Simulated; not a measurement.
# AlNi₃: a line through an energy map, part 2 of 2

Aim: follow the energy of AlNi3 (Fm-3m, No. 225; 4 atoms in the cell) along one coordinate, volume per atom, with the other held at length along [111] over the lengths across it = 0.886.

DFT PBE, scalar-relativistic, plane waves, PAW.

### Step 6. The run at (11.403 Å³, 0.886)

The input, input.yaml:

```yaml
crystal:
  lattice:
    - [-0.2250169896, 2.7279618769, 2.7279618769]
    - [2.7279618769, -0.2250169896, 2.7279618769]
    - [2.7279618769, 2.7279618769, -0.2250169896]
  atoms:
    - { symbol: Al, position: [0.5, 0.5, 0.5] }
    - { symbol: Ni, position: [0.25, 0.25, 0.25] }
    - { symbol: Ni, position: [0.0, 0.0, 0.0] }
    - { symbol: Ni, position: [0.75, 0.75, 0.75] }
basis:
  ecutwfc: 520.0
kpoints:
  mp_grid: { grid: [14, 14, 14] }
hamiltonian:
  xc: pbe
  pseudopotentials: { kind: paw, paw: { folder: soft_1 } }
scf:
  occupations: { method: gaussian, width: 0.15 }
output:
  forces: true
  stress: true
  eigenvalues: true
```

Run with:

```
$ dft run input.yaml --threads 4 --pin off --max-ram 8192MiB --backend cpu --events-out ev --progress --plain --runs-dir out
```

What it wrote:

```text
Warning: RAYON_NUM_THREADS=4 ignored (pool sized by the plan → 4); use --threads N
Engine: dft, aarch64-unknown-linux-gnu
Pseudopotentials: kind: paw
Pseudopotential: Al, paw, valence charge 3, recommended cutoff 420 eV (normal), <dir>
Pseudopotential: Ni, paw, valence charge 18, recommended cutoff 420 eV (normal), <dir>
Functional definition: PBE
  parameter kappa = 0.804
  parameter beta = 0.06672455060314922
  exchange = pbe_x(kappa = kappa, mu = beta*pi^2/3)
  correlation = pbe_c(beta = beta)
Crystal: 4 atoms, lattice volume = 45.614 Å³
Basis set: ecut = 520 eV, 1247 PW (Γ), exchange–correlation on 60×60×60 points (8 copies of the dense FFT grid, shifted against one another)
Bands: 35, of which v1, the nominal top of the filled ones, is band 29 counted from 1 (28 counted from 0)
Symmetry: 12 space group operations
Space group: R-3m (ITA 166), of the structure as read, at distance tolerance 3.6e-5 Å
k-points: 288 of 2744
Non-local potential: Al, projectors of the file, l = 0: 2, l = 1: 2, l = 2: 1
Non-local potential: Ni, projectors of the file, l = 0: 3, l = 1: 2, l = 2: 3, l = 3: 1
PAW form: soft (Blöchl's): semilocal exchange-correlation on the pseudo side does not see the compensation charge
PAW one-centre angular grid: Al, 110 points (default); XC on 64 Gauss nodes
PAW one-centre angular grid: Ni, 590 points (default); XC on 64 Gauss nodes
Initial density: superposition of atomic densities (chi_scale 0.1, normalization cell, long waves kept (reshape's long-wave potential 0.00 eV rms))
Initial wavefunctions: pseudopotential atomic-orbital guess
Functional: x = pbe(κ = 0.804, μ = 0.2195149727645171), c = pbe(β = 0.06672455060314922)
SCF iter   1: F=—  HF=-18058.385615 eV  |F-HF|=—  |Δ(HF+E_count)|=         —  Δρ=8.68e-2  dr2=2.86e0  ethr=3.10e-3  ⟨swp⟩=4.9  Hψ=33572  notcnv=0
preconditioner: auto → Kerker (q_TF=auto, 2.832 Å⁻¹)  [metal: Δε(μ)=0.013 eV  Ē_g=7.692 eV  σ=0.150 eV  W_gap=0.05  n_scr=14 (ndim 8)  ℏωp=31.6 eV  f_vac=0.000  D(μ)=2.28/eV (n_scr^D=14)]
SCF iter   2: F=—  HF=-18057.988980 eV  |F-HF|=—  |Δ(HF+E_count)|=   3.97e-1  Δρ=3.37e-2  dr2=7.03e-1  ethr=3.10e-3  ⟨swp⟩=2.0  Hψ=13764  notcnv=0  defer=401
SCF iter   3: F=—  HF=-18057.809026 eV  |F-HF|=—  |Δ(HF+E_count)|=   1.80e-1  Δρ=1.81e-2  dr2=2.07e-1  ethr=1.23e-3  ⟨swp⟩=2.0  Hψ=11023  notcnv=0  defer=401
SCF iter   4: F=—  HF=-18057.755561 eV  |F-HF|=—  |Δ(HF+E_count)|=   5.35e-2  Δρ=5.26e-3  dr2=1.05e-2  ethr=3.64e-4  ⟨swp⟩=2.1  Hψ=13975  notcnv=0  defer=378
SCF iter   5: F=—  HF=-18057.753148 eV  |F-HF|=—  |Δ(HF+E_count)|=   2.41e-3  Δρ=1.94e-3  dr2=1.61e-3  ethr=1.83e-5  ⟨swp⟩=2.1  Hψ=12195  notcnv=0  defer=376
SCF iter   6: F=—  HF=-18057.753054 eV  |F-HF|=—  |Δ(HF+E_count)|=   9.36e-5  Δρ=4.08e-4  dr2=5.57e-5  ethr=2.82e-6  ⟨swp⟩=2.3  Hψ=14274  notcnv=0  defer=376
SCF iter   7: F=—  HF=-18057.753048 eV  |F-HF|=—  |Δ(HF+E_count)|=   6.13e-6  Δρ=2.09e-4  dr2=1.07e-5  ethr=9.77e-8  ⟨swp⟩=2.1  Hψ=16754  notcnv=0  defer=376
SCF iter   8: F=—  HF=-18057.753044 eV  |F-HF|=—  |Δ(HF+E_count)|=   4.40e-6  Δρ=5.61e-5  dr2=1.14e-6  ethr=1.88e-8  ⟨swp⟩=2.3  Hψ=14770  notcnv=0  defer=376
SCF iter   9: F=-18057.753044 eV  HF=-18057.753044 eV  |F-HF|=2.87e-8  |Δ(HF+E_count)|=   1.41e-7  Δρ=9.08e-6  dr2=3.07e-8  ethr=1.75e-10  ⟨swp⟩=8.0  Hψ=44579  notcnv=0
SCF 1 converged in 9 iterations: F = -18057.753044 eV  dr2 = 3.07e-8
SCF converged after 9 iterations
Free energy (F): -18057.753044 eV
Harris-Foulkes:  -18057.753044 eV  (|F-HF|=2.87e-8)
Internal energy: -18057.720080 eV  (E = F + TS)
E sigma→0 (E₀):  -18057.736562 eV
Entropy (-TS):   -0.032963 eV (-8.241 meV/atom)
Fermi energy:    15.573619 eV
--- Per-component energies (eV) ---
  E_band       = -947.465090
  E_kinetic    = 1049.184613
  E_local      = -9958.666901  (includes V_loc(G=0)·N_el)
  E_nonlocal   = -338.774897
  E_hartree    = 5291.732173
  E_xc         = -377.967198
  E_vxc        = -468.265971  (∫ρ·V_xc dr)
  E_paw        = -5447.035337  (= ΣΔE_a)
  E_vpaw       = -1814.418796  (= ΣTr[D̂ρ^β])
  E_aug_tail   = 0.001159  (compensation charges beyond the density's cutoff)
  E_ewald      = -8276.193692
  E_smearing   = -0.032963  (= −TS)
  E_closure    = -0.000000  (closes the sum)
  Σ components = -18057.753044   (vs F -18057.753044, Δ=0.00e0)
--- Forces (eV/Å), atoms counted from 1 ---
  atom   1  Al    -0.00000000    -0.00000000     0.00000000
  atom   2  Ni     0.13347886     0.13347886     0.13347886
  atom   3  Ni     0.00000000    -0.00000000    -0.00000000
  atom   4  Ni    -0.13347886    -0.13347886    -0.13347886
  max |Σ_I F_I| component: 2.78e-17 eV/Å
--- Stress (GPa, compression-positive) ---
        3.649880      13.829426      13.829426
       13.829426       3.649880      13.829426
       13.829426      13.829426       3.649880
  P = ⅓ Tr σ = 3.6499 GPa (36.499 kbar)
--- Band table (eV; the first three rows and the last of 288) ---
  k-point 0: bands = ["-87.3961", "-87.3882", "-87.1829", "-47.9254", "-47.8963", "-47.7783", "-47.7783", "-47.7595", "-47.7595", "-47.6221", "-47.5592", "-47.5592", "5.5768", "12.1024", "12.1024", "12.1383", "12.1383", "12.3650", "12.9838", "13.3479", "13.3479", "14.5770", "14.5770", "14.8274", "15.0026", "15.0026", "15.1536", "15.1536", "20.3964", "20.3964", "20.8461", "21.0151", "21.0151", "21.3547", "23.6464"]
  k-point 1: bands = ["-87.3960", "-87.3883", "-87.1830", "-47.9259", "-47.8958", "-47.7788", "-47.7782", "-47.7598", "-47.7592", "-47.6221", "-47.5592", "-47.5591", "5.6470", "12.0263", "12.0848", "12.1227", "12.2423", "12.3941", "12.9906", "13.3262", "13.3358", "14.5386", "14.5396", "14.7519", "15.0204", "15.0320", "15.1377", "15.1546", "19.4360", "20.2265", "20.5474", "21.2473", "21.4808", "21.9261", "23.5008"]
  k-point 2: bands = ["-87.3956", "-87.3885", "-87.1832", "-47.9272", "-47.8946", "-47.7796", "-47.7777", "-47.7605", "-47.7586", "-47.6219", "-47.5591", "-47.5588", "5.8562", "11.9640", "11.9708", "12.1179", "12.3844", "12.4796", "13.0141", "13.2485", "13.3034", "14.4369", "14.4400", "14.6021", "15.0575", "15.0607", "15.1003", "15.1580", "18.2310", "19.9851", "20.2958", "21.6033", "21.6436", "22.2901", "23.2499"]
  k-point 287: bands = ["-87.3909", "-87.3908", "-87.1856", "-47.9330", "-47.8880", "-47.7798", "-47.7798", "-47.7667", "-47.7667", "-47.6244", "-47.5509", "-47.5509", "9.1867", "9.7361", "12.1109", "12.1109", "12.5530", "13.1113", "13.1113", "13.2449", "13.2449", "13.7448", "13.9190", "13.9190", "14.7653", "14.7653", "15.2070", "15.2070", "15.4479", "19.1494", "19.1494", "19.6279", "19.6279", "19.8712", "22.3169"]
```

Run time: 16 s. Hardware: 4 threads of Arm Neoverse N1, shared host; peak memory 0.69 GiB.

Energy on the map's scale: 112 meV/atom.

### Step 7. Point (11.708 Å³, 0.886)

Edit input.yaml of step 6 so:

```diff
@@ -2,5 +2,5 @@
   lattice:
-    - [-0.2250169896, 2.7279618769, 2.7279618769]
-    - [2.7279618769, -0.2250169896, 2.7279618769]
-    - [2.7279618769, 2.7279618769, -0.2250169896]
+    - [-0.2270023359, 2.752030944, 2.752030944]
+    - [2.752030944, -0.2270023359, 2.752030944]
+    - [2.752030944, 2.752030944, -0.2270023359]
   atoms:
```

Run with:

```
$ dft run input.yaml --threads 4 --pin off --max-ram 8192MiB --backend cpu --events-out ev --progress --plain --runs-dir out
```

What it wrote:

```text
[... 34 lines left out ...]
SCF 1 converged in 9 iterations: F = -18057.762652 eV  dr2 = 3.83e-8
SCF converged after 9 iterations
Free energy (F): -18057.762652 eV
Harris-Foulkes:  -18057.762652 eV  (|F-HF|=3.51e-8)
Internal energy: -18057.728372 eV  (E = F + TS)
E sigma→0 (E₀):  -18057.745512 eV
Entropy (-TS):   -0.034280 eV (-8.570 meV/atom)
Fermi energy:    15.063468 eV
--- Per-component energies (eV) ---
  E_band       = -972.998042
  E_kinetic    = 1046.981484
  E_local      = -10076.408579  (includes V_loc(G=0)·N_el)
  E_nonlocal   = -338.757856
  E_hartree    = 5338.238924
  E_xc         = -377.025009
  E_vxc        = -466.995352  (∫ρ·V_xc dr)
  E_paw        = -5446.947818  (= ΣΔE_a)
  E_vpaw       = -1814.305280  (= ΣTr[D̂ρ^β])
  E_aug_tail   = 0.001173  (compensation charges beyond the density's cutoff)
  E_ewald      = -8203.810690
  E_smearing   = -0.034280  (= −TS)
  E_closure    = -0.000000  (closes the sum)
  Σ components = -18057.762652   (vs F -18057.762652, Δ=0.00e0)
--- Forces (eV/Å), atoms counted from 1 ---
  atom   1  Al    -0.00000000    -0.00000000     0.00000000
  atom   2  Ni     0.12363411     0.12363411     0.12363411
  atom   3  Ni     0.00000000     0.00000000    -0.00000000
  atom   4  Ni    -0.12363411    -0.12363411    -0.12363411
  max |Σ_I F_I| component: 1.39e-17 eV/Å
--- Stress (GPa, compression-positive) ---
       -1.009832      12.679160      12.679160
       12.679160      -1.009832      12.679160
       12.679160      12.679160      -1.009832
  P = ⅓ Tr σ = -1.0098 GPa (-10.098 kbar)
--- Band table (eV; the first three rows and the last of 288) ---
  k-point 0: bands = ["-87.8578", "-87.8510", "-87.6553", "-48.3794", "-48.3538", "-48.2392", "-48.2392", "-48.2222", "-48.2222", "-48.0952", "-48.0314", "-48.0314", "5.2497", "11.7289", "11.7289", "11.7497", "11.7497", "11.9600", "12.5660", "12.9247", "12.9247", "14.1065", "14.1065", "14.3448", "14.5125", "14.5125", "14.6585", "14.6585", "19.8222", "19.8222", "20.1758", "20.3837", "20.3837", "20.6920", "22.9379"]
  k-point 1: bands = ["-87.8576", "-87.8510", "-87.6553", "-48.3799", "-48.3534", "-48.2395", "-48.2390", "-48.2224", "-48.2219", "-48.0952", "-48.0314", "-48.0314", "5.3185", "11.6487", "11.7020", "11.7403", "11.8567", "11.9904", "12.5725", "12.9034", "12.9130", "14.0695", "14.0701", "14.2722", "14.5297", "14.5407", "14.6433", "14.6594", "18.8442", "19.6437", "19.9075", "20.6242", "20.8181", "21.2938", "22.8089"]
  k-point 2: bands = ["-87.8573", "-87.8512", "-87.6555", "-48.3811", "-48.3523", "-48.2402", "-48.2386", "-48.2231", "-48.2214", "-48.0951", "-48.0314", "-48.0311", "5.5236", "11.5796", "11.5874", "11.7368", "11.9947", "12.0775", "12.5951", "12.8275", "12.8819", "13.9701", "13.9749", "14.1283", "14.5655", "14.5683", "14.6072", "14.6626", "17.6548", "19.3993", "19.6632", "20.9832", "20.9833", "21.6571", "22.5577"]
  k-point 287: bands = ["-87.8533", "-87.8532", "-87.6575", "-48.3862", "-48.3464", "-48.2401", "-48.2401", "-48.2287", "-48.2287", "-48.0973", "-48.0242", "-48.0242", "8.7892", "9.3532", "11.7238", "11.7238", "12.1418", "12.6957", "12.6957", "12.8286", "12.8286", "13.2911", "13.4742", "13.4742", "14.2855", "14.2855", "14.7098", "14.7098", "14.9367", "18.5964", "18.5964", "19.0194", "19.0194", "19.1972", "21.6051"]
```

Wall time 19 s (4 threads of Arm Neoverse N1, shared host); peak memory 0.7 GiB.

That is 109 meV/atom from the zero.

### Step 8. Grid point (12.316 Å³, 0.886)

Edit input.yaml of step 7 so:

```diff
@@ -2,5 +2,5 @@
   lattice:
-    - [-0.2270023359, 2.752030944, 2.752030944]
-    - [2.752030944, -0.2270023359, 2.752030944]
-    - [2.752030944, 2.752030944, -0.2270023359]
+    - [-0.2308656474, 2.798867258, 2.798867258]
+    - [2.798867258, -0.2308656474, 2.798867258]
+    - [2.798867258, 2.798867258, -0.2308656474]
   atoms:
```

Run with:

```
$ dft run input.yaml --threads 4 --pin off --max-ram 8192MiB --backend cpu --events-out ev --progress --plain --runs-dir out
```

What it wrote:

```text
[... 34 lines left out ...]
SCF 1 converged in 9 iterations: F = -18057.687697 eV  dr2 = 6.63e-8
SCF converged after 9 iterations
Free energy (F): -18057.687697 eV
Harris-Foulkes:  -18057.687698 eV  (|F-HF|=6.36e-8)
Internal energy: -18057.650770 eV  (E = F + TS)
E sigma→0 (E₀):  -18057.669234 eV
Entropy (-TS):   -0.036927 eV (-9.232 meV/atom)
Fermi energy:    14.119973 eV
--- Per-component energies (eV) ---
  E_band       = -1020.295384
  E_kinetic    = 1043.014000
  E_local      = -10300.984141  (includes V_loc(G=0)·N_el)
  E_nonlocal   = -338.550271
  E_hartree    = 5427.634807
  E_xc         = -375.256901
  E_vxc        = -464.609025  (∫ρ·V_xc dr)
  E_paw        = -5446.981576  (= ΣΔE_a)
  E_vpaw       = -1814.442317  (= ΣTr[D̂ρ^β])
  E_aug_tail   = 0.001231  (compensation charges beyond the density's cutoff)
  E_ewald      = -8066.527919
  E_smearing   = -0.036927  (= −TS)
  E_closure    = 0.000000  (closes the sum)
  Σ components = -18057.687697   (vs F -18057.687697, Δ=0.00e0)
--- Forces (eV/Å), atoms counted from 1 ---
  atom   1  Al     0.00000000    -0.00000000    -0.00000000
  atom   2  Ni     0.10866948     0.10866948     0.10866948
  atom   3  Ni     0.00000000    -0.00000000     0.00000000
  atom   4  Ni    -0.10866948    -0.10866948    -0.10866948
  max |Σ_I F_I| component: 8.33e-17 eV/Å
--- Stress (GPa, compression-positive) ---
       -8.501208      10.679718      10.679718
       10.679718      -8.501208      10.679718
       10.679718      10.679718      -8.501208
  P = ⅓ Tr σ = -8.5012 GPa (-85.012 kbar)
--- Band table (eV; the first three rows and the last of 288) ---
  k-point 0: bands = ["-88.7128", "-88.7078", "-88.5290", "-49.2218", "-49.2019", "-49.0931", "-49.0931", "-49.0792", "-49.0792", "-48.9702", "-48.9055", "-48.9055", "4.6490", "11.0288", "11.0288", "11.0335", "11.0335", "11.2096", "11.7912", "12.1394", "12.1394", "13.2345", "13.2345", "13.4511", "13.6053", "13.6053", "13.7419", "13.7419", "18.7608", "18.7608", "18.9248", "19.2147", "19.2147", "19.4647", "21.6360"]
  k-point 1: bands = ["-88.7127", "-88.7078", "-88.5290", "-49.2221", "-49.2015", "-49.0934", "-49.0930", "-49.0794", "-49.0790", "-48.9702", "-48.9055", "-48.9055", "4.7152", "10.9458", "10.9862", "11.0334", "11.1414", "11.2432", "11.7972", "12.1191", "12.1286", "13.2000", "13.2002", "13.3836", "13.6213", "13.6313", "13.7279", "13.7428", "17.7445", "18.5638", "18.7196", "19.4728", "19.5899", "20.1222", "21.5306"]
  k-point 2: bands = ["-88.7125", "-88.7080", "-88.5291", "-49.2231", "-49.2006", "-49.0939", "-49.0926", "-49.0799", "-49.0787", "-48.9701", "-48.9055", "-48.9053", "4.9128", "10.8539", "10.8869", "11.0271", "11.2714", "11.3330", "11.8183", "12.0466", "12.0998", "13.1049", "13.1126", "13.2507", "13.6546", "13.6567", "13.6945", "13.7457", "16.5872", "18.3146", "18.4892", "19.7587", "19.8366", "20.4814", "21.2792"]
  k-point 287: bands = ["-88.7096", "-88.7095", "-88.5305", "-49.2272", "-49.1959", "-49.0933", "-49.0933", "-49.0847", "-49.0847", "-48.9719", "-48.9000", "-48.9000", "8.0550", "8.6481", "11.0058", "11.0058", "11.3795", "11.9237", "11.9237", "12.0560", "12.0560", "12.4514", "12.6487", "12.6487", "13.3966", "13.3966", "13.7894", "13.7894", "13.9918", "17.5749", "17.5749", "17.8946", "17.8946", "17.9494", "20.2891"]
```

It took 20 s on 4 threads of Arm Neoverse N1, shared host; peak memory 0.71 GiB.

That is 128 meV/atom from the zero.

### Step 9. What came out

What follows sums up all 2 parts.

```
volume per atom (Å³)  step  energy (meV/atom)  slope (meV/atom per Å³)  pressure (GPa)  largest force on an atom (eV/Å)
              10.491     3                182                     −140            22.5                            0.305
              10.795     4                147                      −95            15.3                            0.276
              11.099     5                124                      −56             9.0                            0.252
              11.403     6                112                      −23             3.6                            0.231
              11.708     7                109                        6            −1.0                            0.214
              12.012     –                115                       31            −5.0                            0.200
              12.316     8                128                       53            −8.5                            0.188
```

Energies count from the relaxed crystal. Rows without a step come from runs not printed here or follow by symmetry. Slopes come from the forces (and the stress, where the cell changes), not from differences of energies.

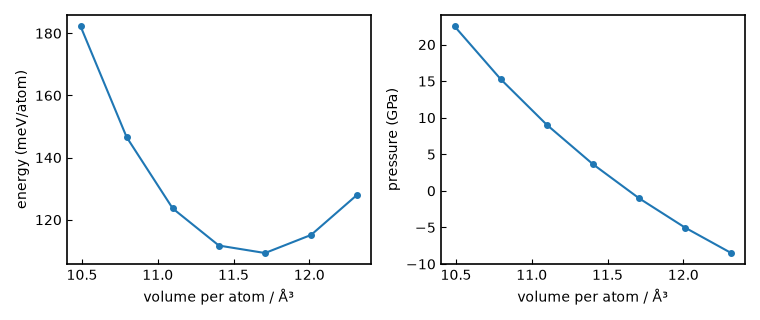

Energy and pressure along the line.

What this shows: Along the line the energy is lowest at 11.708 Å³, 109 meV/atom from the zero. A fit to energies and slopes at the lowest point and its two neighbours puts the minimum at 11.6378 Å³, with a curvature of about 92 meV/atom per (Å³)². V·d²E/dV² there is about 170 GPa, a bulk modulus under this line's constraint. The highest point computed, at 10.491 Å³, lies 73 meV/atom above the lowest. This is one cut through a surface in two coordinates; the map's lowest point lies off it. A rigid map gives upper bounds: relaxing the other coordinates can only lower a point. Spin polarisation is off in the runs that give these values; a magnetic solution could lie lower.
